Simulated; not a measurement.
# The (211) face of bcc Ta (12-atom slab): surface electronic structure

How far below the vacuum do the levels of the (211) face of bcc Ta (12-atom slab) lie, and where along the normal do they sit?

Program: an electronic-structure code. Level of theory: DFT, PBEsol, plane-wave PAW, default files, scalar-relativistic, in the first sound run; inputs show where later runs differ. Results are calculated unless marked as measured.

### 1. The starting structure

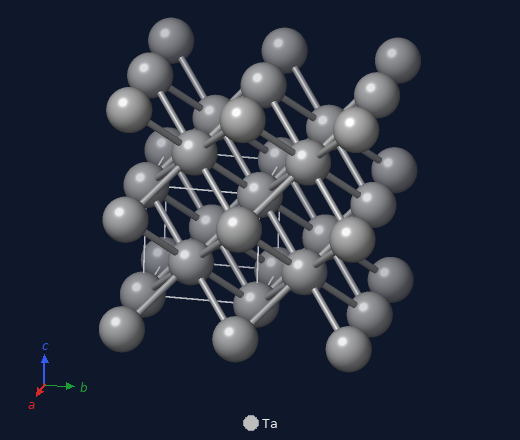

The starting structure, seen slightly off an axis (tantalum light grey). 2×2×2 cells are drawn. This picture shows the conventional cell, with its axes. Some periodic images of atoms are drawn too.

As a file:

```cif
data_structure
_symmetry_space_group_name_H-M 'Im-3m'
_symmetry_Int_Tables_number 229
_cell_length_a 3.3026
_cell_length_b 3.3026
_cell_length_c 3.3026
_cell_angle_alpha 90.000
_cell_angle_beta 90.000
_cell_angle_gamma 90.000
_cell_volume 36.02
loop_
_atom_site_label
_atom_site_type_symbol
_atom_site_symmetry_multiplicity
_atom_site_Wyckoff_symbol
_atom_site_fract_x
_atom_site_fract_y
_atom_site_fract_z
_atom_site_occupancy
Ta1 Ta 2 a 0.00000 0.00000 0.00000 1
```

### 2. The crystal that the slab is cut from

The crystal itself, as given and without relaxation, is the reference for what the surface changes.

Contents of input.yaml:

```yaml
crystal:
  lattice:
    - [-1.65128, 1.65128, 1.65128]
    - [1.65128, -1.65128, 1.65128]
    - [1.65128, 1.65128, -1.65128]
  atoms:
    - { symbol: Ta, position: [0.0, 0.0, 0.0] }
kpoints:
  mp_grid: { grid: [16, 16, 16] }
scf:
  occupations: { method: fermi_dirac, width: 0.05 }
  n_extra_bands: 12
hamiltonian:
  xc: pbesol
  pseudopotentials: { kind: paw }
output:
  forces: true
  stress: true
  dos:
    projected: true
    de: 0.05
    e_range: [-30, 12]
    nscf_kmesh: { grid: [24, 24, 24] }
```

Launch:

```sh
$ dft run input.yaml --threads 4 --pin off --max-ram 14336MiB --backend cpu --events-out ev --progress --plain --runs-dir out
```

Numbers of over 12 decimals in the logs are rounded to 6 here.

Log:

```text
scf.n_extra_bands = 12 over 7 filled bands (N_el = 13.0): the run solves 19 bands
Engine: dft, aarch64-unknown-linux-gnu
Pseudopotentials: kind: paw
Pseudopotential: Ta, paw, valence charge 13, recommended cutoff 420 eV (normal), Ta.paw
Functional definition: PBEsol
  exchange = pbesol_x
  correlation = pbesol_c
Crystal: 1 atoms, lattice volume = 18.010 Å³
Basis set: ecut = 420 eV, 369 PW (Γ), exchange–correlation on 40×40×40 points (8 copies of the dense FFT grid, shifted against one another)
Bands: 19, of which v1, the nominal top of the filled ones, is band 7 counted from 1 (6 counted from 0)
Symmetry: 48 space group operations
Space group: Im-3m (ITA 229), of the structure as read, at distance tolerance 2.6e-5 Å
k-points: 145 of 4096
Non-local potential: Ta, projectors of the file, l = 0: 3, l = 1: 2, l = 2: 2, l = 3: 1
PAW form: soft (Blöchl's): semilocal exchange-correlation on the pseudo side does not see the compensation charge
PAW frozen core: Ta, regenerated for the run's functional, and the local potential with it (the file was generated under x = pbe(κ = 0.804, μ = 0.219515), c = pbe(β = 0.066725))
PAW one-centre angular grid: Ta, 590 points (default); XC on 64 Gauss nodes
Initial density: superposition of atomic densities (neutral atoms: chi_scale 0, normalization atom), corrected by the library's trained network
Initial wavefunctions: pseudopotential atomic-orbital guess
Functional: x = pbesol(κ = 0.804, μ = 0.123457), c = pbesol(β = 0.046)
SCF iter   1: F=—  HF=-9806.497557 eV  |F-HF|=—  |Δ(HF+E_count)|=         —  Δρ=2.21e-3  dr2=2.50e-4  ethr=1.77e-3  ⟨swp⟩=5.8  Hψ=13354  notcnv=0  defer=453
preconditioner: auto → none  [metal: Δε(μ)=0.007 eV  Ē_g=20.008 eV  σ=0.050 eV  W_gap=0.04  n_scr=0 (ndim 8)  ℏωp=19.6 eV  f_vac=0.000  D(μ)=1.58/eV (n_scr^D=18)]
SCF iter   2: F=—  HF=-9806.497254 eV  |F-HF|=—  |Δ(HF+E_count)|=   3.03e-4  Δρ=1.09e-3  dr2=7.71e-5  ethr=1.92e-6  ⟨swp⟩=2.0  Hψ=4767  notcnv=0  defer=536
SCF iter   3: F=—  HF=-9806.497280 eV  |F-HF|=—  |Δ(HF+E_count)|=   2.53e-5  Δρ=3.57e-4  dr2=6.50e-6  ethr=5.93e-7  ⟨swp⟩=2.3  Hψ=2550  notcnv=0  defer=536
SCF iter   4: F=—  HF=-9806.497285 eV  |F-HF|=—  |Δ(HF+E_count)|=   4.95e-6  Δρ=5.76e-5  dr2=4.88e-7  ethr=5.00e-8  ⟨swp⟩=1.0  Hψ=1962  notcnv=0  defer=536
iter 5 did not close the SCF: its close was put off for the readings that it lacked (scf_convergence_deferred on its scf_iter line)
SCF iter   5: F=-9806.497284 eV  HF=-9806.497285 eV  |F-HF|=4.72e-8  |Δ(HF+E_count)|=   1.42e-7  Δρ=2.24e-5  dr2=7.40e-8  ethr=3.75e-9  ⟨swp⟩=1.2  Hψ=2057  notcnv=0  defer=536
SCF iter   6: F=-9806.497285 eV  HF=-9806.497285 eV  |F-HF|=2.77e-9  |Δ(HF+E_count)|=   3.00e-8  Δρ=5.70e-6  dr2=4.58e-9  ethr=5.69e-10  ⟨swp⟩=7.1  Hψ=11726  notcnv=0
SCF 1 converged in 6 iterations: F = -9806.497285 eV  dr2 = 4.58e-9
  greatest PAW one-centre occupation: 1.000 electrons in one spin orbital (limit 2), on the Ta atom at site 0 (counted from 0), in its partial waves of l = 0
NSCF: frozen V_eff on 413 k-points
SCF converged after 6 iterations
Free energy (F): -9806.497285 eV
Harris-Foulkes:  -9806.497285 eV  (|F-HF|=2.77e-9)
Internal energy: -9806.484520 eV  (E = F + TS)
E sigma→0 (E₀):  -9806.490902 eV
Entropy (-TS):   -0.012764 eV (-12.764 meV/atom)
Fermi energy:    18.454724 eV
--- Per-component energies (eV) ---
  E_band       = -105.297028
  E_kinetic    = 365.974970
  E_local      = -549.987792  (includes V_loc(G=0)·N_el)
  E_nonlocal   = 17.534271
  E_hartree    = 190.023304
  E_xc         = -216.890501
  E_vxc        = -203.690428  (∫ρ·V_xc dr)
  E_paw        = -8272.541129  (= ΣΔE_a)
  E_vpaw       = -115.173450  (= ΣTr[D̂ρ^β])
  E_aug_tail   = 0.000155  (compensation charges beyond the density's cutoff)
  E_ewald      = -1340.811443
  E_core_change = 0.213646  (= ΣΔE_core)
  E_smearing   = -0.012764  (= −TS)
  E_closure    = -0.000000  (closes the sum)
  Σ components = -9806.497285   (vs F -9806.497285, Δ=0.00e0)
--- Forces (eV/Å), atoms counted from 1 ---
  atom   1  Ta     0.00000000     0.00000000     0.00000000
  max |Σ_I F_I| component: 4.31e-32 eV/Å
--- Stress (GPa, compression-positive) ---
       -3.646668       0.000000       0.000000
        0.000000      -3.646668       0.000000
        0.000000       0.000000      -3.646668
  P = ⅓ Tr σ = -3.6467 GPa (-36.467 kbar)
--- Band table (eV; the first three rows and the last of 145) ---
  k-point 0: bands = [... 3 lower, -14.5179, 10.5630, 19.1899, 19.1899, 19.1899, 22.4605, 22.4605, 33.1095, ... 8 higher]
  k-point 1: bands = [... 3 lower, -14.5181, 10.7372, 19.0762, 19.1574, 19.3616, 22.2751, 22.4609, 33.2666, ... 8 higher]
  k-point 2: bands = [... 3 lower, -14.5189, 11.2371, 18.7698, 19.0125, 19.8698, 21.9254, 22.4739, 33.6422, ... 8 higher]
  k-point 144: bands = [... 3 lower, -15.3423, 14.6589, 14.6589, 25.3132, 25.3132, 25.3132, 27.0823, 27.0823, ... 8 higher]
```

The job ended after 1.7 s (4 threads of Arm Neoverse V2, shared host; peak memory 0.31 GiB; 5.6 s of CPU time).

This step gave:

- free energy: -9806.4973 eV
- energy at zero smearing: -9806.4909 eV
- smearing term TS: 0.01276 eV
- Fermi energy: 18.45 eV
- symmetry operations: 48
- pressure: -3.647 GPa
- zero of energy: Fermi level
- share of occupied states in no projected shell: 0.0172 of the occupied states in the window
- DOS at the Fermi level: 1.310 states/eV/cell

Recipe: projected DOS times atomic cross section and asymmetry factor (linear light, 0° from the polarisation), occupied states only, Fermi edge at 77 K, a Lorentzian width of 0.2 eV growing by 0.03 eV per eV of binding energy, and a resolution of 0.6 eV. The files freeze Ta 4f, so the spectra stop above those lines. Curves are cut 10 eV under the photon energy, above any shell that the free atom's threshold puts out of reach, or at the lower edge of the window: 9.4 eV at 21.2 eV, 9.4 eV at 40.8 eV, 9.4 eV at 1486.7 eV, 9.4 eV at 2984.3 eV and 9.4 eV at 5950 eV. Matrix elements of the solid and inelastic losses aren't modelled, nor non-dipole terms, which matter above 3 keV.

How the area divides among the shells (%):

| shell | 21.2 eV | 40.8 eV | 1486.7 eV | 2984.3 eV | 5950 eV |
| --- | --- | --- | --- | --- | --- |
| Ta 6s | 0.0 | 0.1 | 4.4 | 6.3 | 11.8 |
| Ta 5d | 99.6 | 99.7 | 95.3 | 93.3 | 87.5 |

Cross sections used, in Mb an electron:

| shell | 21.2 eV | 40.8 eV | 1486.7 eV | 2984.3 eV | 5950 eV |
| --- | --- | --- | --- | --- | --- |
| Ta 6s | 0.025 | 0.013 | 2.3e-4 | 7.0e-5 | 2.0e-5 |
| Ta 5d | 5.2 | 1.4 | 0.0012 | 2.6e-4 | 4.0e-5 |

At this lattice the functional leaves a pressure of -3.6 GPa, which narrows the bands against the functional's own equilibrium. At the Fermi level the DOS is 1.31 states/eV a cell, and on the broadened curves Ta 5d holds 85 % of the total there.

### 3. Relaxation

System of this step: Ta. The cell holds 12 atoms: 12 Ta. Its edges and angles: a = 5.477 Å, b = 7.385 Å, c = 28.831 Å, α = 90.0°, β = 90.0°, γ = 160.7°. It derives from Ta. How the cell was made: stoichiometric; both faces alike. Regions: L1, 1 atom (1 Ta); L2, 1 atom (1 Ta); L3, 1 atom (1 Ta); mid, 2 atoms (2 Ta); rest, 7 atoms (7 Ta). Vacuum lies along c.

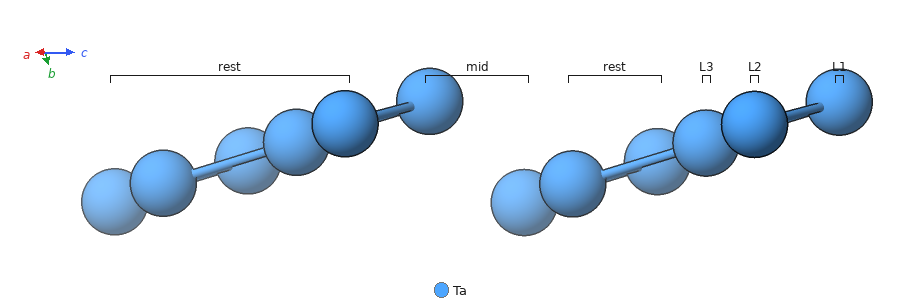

The cell of this step (tantalum blue).

The cut or typed positions aren't at rest, and spectra shift with geometry, so the relaxation comes first. 4 atoms are held to stand for the bulk.

Contents of input.yaml:

```yaml
crystal:
  lattice:
    - [5.4766761838, 0.0, 0.0]
    - [-6.970315143, 2.4391022067, 0.0]
    - [0.0, 0.0, 28.8309092157]
  atoms:
    - { symbol: Ta, position: [0.083333333, 0.083333333, 0.757205021] }
    - { symbol: Ta, position: [0.75, 0.25, 0.710440472] }
    - { symbol: Ta, position: [0.416666667, 0.416666667, 0.663675922] }
    - { symbol: Ta, position: [0.083333333, 0.583333333, 0.616911373] }
    - { symbol: Ta, position: [0.75, 0.75, 0.570146824] }
    - { symbol: Ta, position: [0.416666667, 0.916666667, 0.523382275] }
    - { symbol: Ta, position: [0.083333333, 0.083333333, 0.476617725] }
    - { symbol: Ta, position: [0.75, 0.25, 0.429853176] }
    - { symbol: Ta, position: [0.416666667, 0.416666667, 0.383088627] }
    - { symbol: Ta, position: [0.083333333, 0.583333333, 0.336324078] }
    - { symbol: Ta, position: [0.75, 0.75, 0.289559528] }
    - { symbol: Ta, position: [0.416666667, 0.916666667, 0.242794979] }
kpoints:
  mp_grid: { grid: [16, 16, 1] }
scf:
  occupations: { method: fermi_dirac, width: 0.05 }
  n_extra_bands: 11
hamiltonian:
  xc: pbesol
  pseudopotentials: { kind: paw }
output:
  forces: true
  write_potential: true
  volumetric_format: []
relax:
  f_tol: 0.03
  max_steps: 45
  constraints: [{ sites: [4, 5, 6, 7] }]
```

Log:

```text
basis.fft_grid_basis auto: the FFT boxes are laid along the combinations [[1, 1, 0], [-2, -1, 0], [0, 0, 1]] of the cell's own vectors, 2.860, 4.671 and 28.831 Å long. The dense box has 20×32×200 points. Along the cell's own vectors, as sized, it would have 40×50×200, 3.12 times as many. basis.fft_grid_basis: typed keeps the cell's own vectors: state it where this run's energies or levels are differenced outside the  [...]
[...]
Crystal: 12 atoms, lattice volume = 385.128 Å³
Basis set: ecut = 420 eV, 7543 PW (Γ), FFT grids on a1+a2, −2a1−a2, a3, exchange–correlation on 40×64×400 points (8 copies of the dense FFT grid, shifted against one another)
Bands: 89, of which v1, the nominal top of the filled ones, is band 78 counted from 1 (77 counted from 0)
Symmetry: 4 space group operations
[...]
k-points: 81 of 256
[...]
SCF iter   1: F=—  HF=-117673.024052 eV  |F-HF|=—  |Δ(HF+E_count)|=         —  Δρ=1.18e-2  dr2=3.01e1  ethr=1.77e-3  ⟨swp⟩=10.1  Hψ=34828  notcnv=0  defer=14
[...]
SCF iter   6: F=-117672.668222 eV  HF=-117672.668222 eV  |F-HF|=2.27e-7  |Δ(HF+E_count)|=   1.06e-5  Δρ=2.30e-5  dr2=6.59e-6  ethr=1.44e-8  ⟨swp⟩=13.9  Hψ=73267  notcnv=0
SCF 1 converged in 6 iterations: F = -117672.668222 eV  dr2 = 6.59e-6
  Residual-converged pass: ⟨swp⟩=1.0  Hψ=7533  notcnv=0  max |occ|·‖R‖ = 7.1e-9 eV (tolerance 1.0e-8 eV)  dr2=6.59e-6  dr2_onsite=1.99e-8  max |Δocc| = 2.1e-10
[...]
relax step   1: F+E_penalty+E_count = -117672.66822226 eV  Δ(F+E_penalty+E_count) = +0.000e0 eV  max|allowed force component| = 1.470e0 eV/Å  Δτ_max = 0.0000 Å  (6 SCF iters, dr2 threshold 2.25e-5 eV, accepted)
[...]
iter 1 solved again at ethr=1.28e-3 eV; its pass at ethr=3.10e-3 eV (dr2=2.00e0 eV) is discarded
[...]
SCF iter   6: F=-117673.014972 eV  HF=-117673.015004 eV  |F-HF|=3.27e-5  |Δ(HF+E_count)|=   2.51e-5  Δρ=4.93e-5  dr2=5.98e-5  ethr=6.41e-8  ⟨swp⟩=12.9  Hψ=78402  notcnv=0
SCF 2 converged in 6 iterations: F = -117673.014972 eV  dr2 = 5.98e-5
[...]
relax step   2: F+E_penalty+E_count = -117673.01497166 eV  Δ(F+E_penalty+E_count) = -3.467e-1 eV  max|allowed force component| = 6.166e-1 eV/Å  Δτ_max = 0.1910 Å  (6 SCF iters, dr2 threshold 1.00e-4 eV, accepted)
SCF iter   1: F=—  HF=-117673.670632 eV  |F-HF|=—  |Δ(HF+E_count)|=         —  Δρ=2.01e-2  dr2=3.05e1  ethr=3.10e-3  ⟨swp⟩=6.9  Hψ=19490  notcnv=0  defer=16
[...]
SCF iter   7: F=-117673.048931 eV  HF=-117673.048936 eV  |F-HF|=4.75e-6  |Δ(HF+E_count)|=   3.09e-6  Δρ=2.50e-5  dr2=1.01e-5  ethr=1.52e-8  ⟨swp⟩=14.1  Hψ=80873  notcnv=0
SCF 3 converged in 7 iterations: F = -117673.048931 eV  dr2 = 1.01e-5
[...]
relax step   3: F+E_penalty+E_count = -117673.04893095 eV  Δ(F+E_penalty+E_count) = -3.396e-2 eV  max|allowed force component| = 3.461e-1 eV/Å  Δτ_max = 0.1936 Å  (7 SCF iters, dr2 threshold 2.38e-5 eV, accepted)
[...]
relax step   4: F+E_penalty+E_count = -117673.10255841 eV  Δ(F+E_penalty+E_count) = -5.363e-2 eV  max|allowed force component| = 6.671e-2 eV/Å  Δτ_max = 0.1449 Å  (6 SCF iters, dr2 threshold 2.11e-5 eV, accepted)
SCF iter   1: F=—  HF=-117673.105347 eV  |F-HF|=—  |Δ(HF+E_count)|=         —  Δρ=1.08e-3  dr2=7.18e-3  ethr=8.60e-4  ⟨swp⟩=3.1  Hψ=10505  notcnv=0  defer=52
[...]
SCF iter   7: F=-117673.105475 eV  HF=-117673.105475 eV  |F-HF|=1.48e-8  |Δ(HF+E_count)|=   1.49e-8  Δρ=1.64e-6  dr2=3.04e-8  ethr=6.41e-11  ⟨swp⟩=11.9  Hψ=60523  notcnv=0
SCF 5 converged in 7 iterations: F = -117673.105475 eV  dr2 = 3.04e-8
relax step   5: F+E_penalty+E_count = -117673.10547534 eV  Δ(F+E_penalty+E_count) = -2.917e-3 eV  max|allowed force component| = 8.125e-3 eV/Å  Δτ_max = 0.0231 Å  (7 SCF iters, accepted)
NSCF: frozen V_eff on 81 k-points
the band table was solved once a step of the walk had ended and its energy, with any forces and stress, was formed, with the checks that follow a solve (34649 applications of the Hamiltonian). They found nothing against the state; the energy, forces and stress were not computed again (output.eigenvalues in the input reference)
WARN: The output density's exchange-correlation potential varies sharply where the density is thin. Do not read a vacuum level from v_tot or v_xc, or from such a field of the output density. On a cell that repeats whose density bears no net charge and no dipole along the vacuum's axis use v_es (v_loc + v_h of the components); under efield.dipole_correction with no amplitude use v_es + v_field, which holds any externa [...]
SCF converged after 7 iterations
Free energy (F): -117673.105475 eV
[...]
Internal energy: -117672.968738 eV  (E = F + TS)
E sigma→0 (E₀):  -117673.037107 eV
Entropy (-TS):   -0.136737 eV (-11.395 meV/atom)
Fermi energy:    8.717244 eV
[...]
--- Forces (eV/Å), atoms counted from 1 ---
  atom   1  Ta    -0.00136143     0.00222320    -0.00771165
  atom   2  Ta    -0.00313043     0.00511196     0.00348992
  atom   3  Ta     0.00385822    -0.00630044     0.00328496
  atom   4  Ta    -0.00238932     0.00390174     0.00812513
  atom   5  Ta     0.01838988    -0.03003054    -0.18764411
  atom   6  Ta     0.00827043    -0.01350555     0.01520456
  atom   7  Ta    -0.00827043     0.01350555    -0.01520456
  atom   8  Ta    -0.01838988     0.03003054     0.18764411
  atom   9  Ta     0.00238932    -0.00390174    -0.00812513
  atom  10  Ta    -0.00385822     0.00630044    -0.00328496
  atom  11  Ta     0.00313043    -0.00511196    -0.00348992
  atom  12  Ta     0.00136143    -0.00222320     0.00771165
  max |Σ_I F_I| component: 4.86e-17 eV/Å
--- Band table (eV; the first three rows and the last of 81) ---
  k-point 0: bands = [... 74 lower, 8.4279, 8.6479, 8.7349, 8.8943, 8.9962, 9.0407, 9.2266, 9.3991, ... 7 higher]
  k-point 1: bands = [... 74 lower, 8.5117, 8.6102, 8.7331, 8.9132, 8.9415, 9.0597, 9.2306, 9.3197, ... 7 higher]
  k-point 2: bands = [... 74 lower, 8.4882, 8.5881, 8.6783, 8.7824, 8.8306, 8.9548, 9.0422, 9.1305, ... 7 higher]
  k-point 80: bands = [... 74 lower, 8.3123, 8.3123, 8.3663, 8.3663, 8.6015, 8.6015, 9.0056, 9.0056, ... 7 higher]
--- Relaxed structure (5 steps of the walk, 5 accepted, 0 SCFs on fresh bases) ---
  F+E_penalty+E_count = -117673.10547534 eV   max|allowed force component| = 8.125e-3 eV/Å
  atoms:
    - { symbol: Ta, position: [0.134979, 0.134979, 0.747755] }
    - { symbol: Ta, position: [0.732514, 0.232514, 0.708668] }
    - { symbol: Ta, position: [0.422480, 0.422480, 0.661580] }
    - { symbol: Ta, position: [0.085205, 0.585205, 0.615452] }
    - { symbol: Ta, position: [0.75, 0.750000, 0.570147] }
    - { symbol: Ta, position: [0.416667, 0.916667, 0.523382] }
    - { symbol: Ta, position: [0.083333, 0.083333, 0.476618] }
    - { symbol: Ta, position: [0.75, 0.250000, 0.429853] }
    - { symbol: Ta, position: [0.414795, 0.414795, 0.384548] }
    - { symbol: Ta, position: [0.077520, 0.577520, 0.338420] }
    - { symbol: Ta, position: [0.767486, 0.767486, 0.291332] }
    - { symbol: Ta, position: [0.365021, 0.865021, 0.252245] }
```

It took 3.1 min on 4 threads; peak memory 2.2 GiB; 12 min of CPU time.

Relaxation path:

| step | energy less that of the first step (eV) | largest force component (eV/Å) |
| --- | --- | --- |
| 1 | 0.0000 | 1.4701 |
| 2 | -0.3468 | 0.6166 |
| 3 | -0.3807 | 0.3461 |
| 4 | -0.4343 | 0.0667 |
| 5 | -0.4373 | 0.0081 |

The run keeps the 4 symmetry operations that it works with, so distortions that break them were not tested.

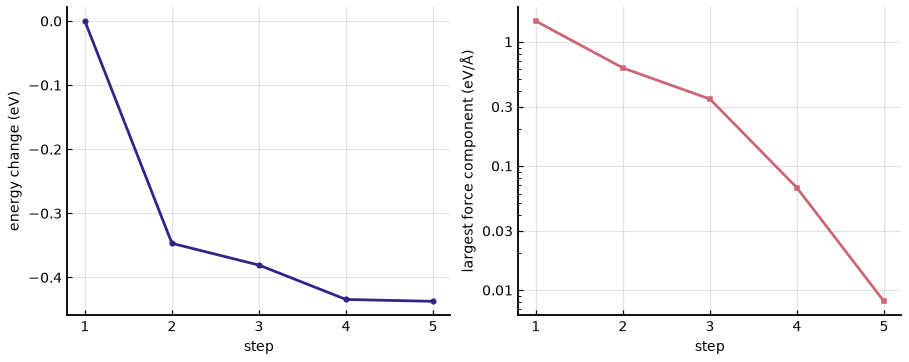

Energy and largest force along the relaxation.

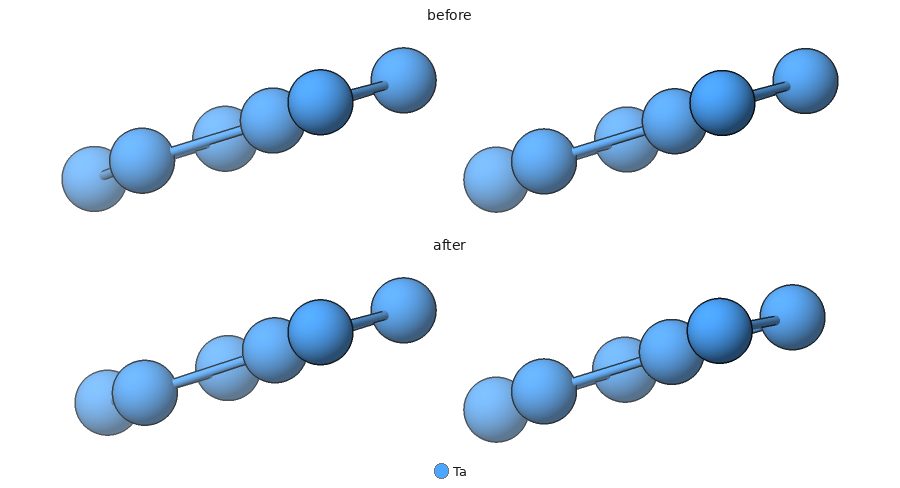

The structure before and after the relaxation, drawn at the same scale.

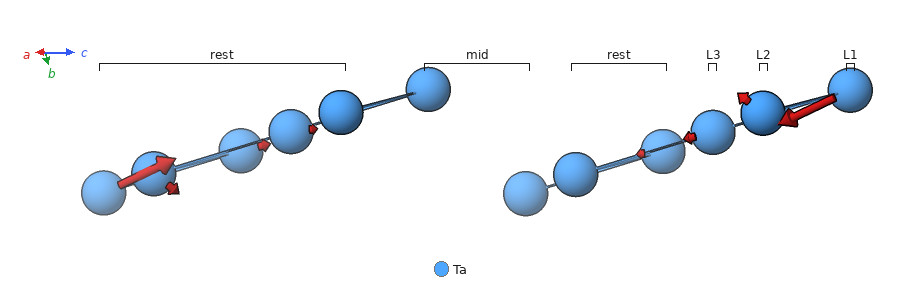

Displacements in the relaxation, exaggerated; the longest in the cell stands for 0.31 Å.

The atoms that moved most (Å):

| atom | dx | dy | dz | length |
| --- | --- | --- | --- | --- |
| Ta1 | -0.077 | 0.126 | -0.272 | 0.310 |
| Ta12 | 0.077 | -0.126 | 0.272 | 0.310 |
| Ta2 | 0.026 | -0.043 | -0.051 | 0.072 |
| Ta11 | -0.026 | 0.043 | 0.051 | 0.072 |
| Ta3 | -0.009 | 0.014 | -0.060 | 0.063 |
| Ta10 | 0.009 | -0.014 | 0.060 | 0.063 |
| Ta4 | -0.003 | 0.005 | -0.042 | 0.042 |
| Ta9 | 0.003 | -0.005 | 0.042 | 0.042 |

Numbers from this step:

```yaml
free_energy: -117673.1055 eV
energy_at_zero_smearing: -117673.0371 eV
smearing_term_ts: 0.1367 eV
fermi_energy: 8.717 eV
symmetry_operations: 4
work_function_upper_face: 4.030 eV
work_function_lower_face: 4.030 eV
```

The relaxation ends 36 meV an atom lower, with a largest force component of 0.0081 eV/Å on the free atoms.

(Part 1 of 3 ends here.)

[Logs are printed without paths, hosts, clocks, repeated set-up lines and the standing remarks that a program may print on its own settings, such as how far it seeks lower states.]

[Hosts, paths, dates, database ids (printed as entryN), source tags and the programs' standing remarks are cut or masked in the printed files.]

[Maps of the electrostatic potential energy from the program leave out the sawtooth potential of an applied field or a dipole correction, so their vacuum need not be flat; work functions include it.]
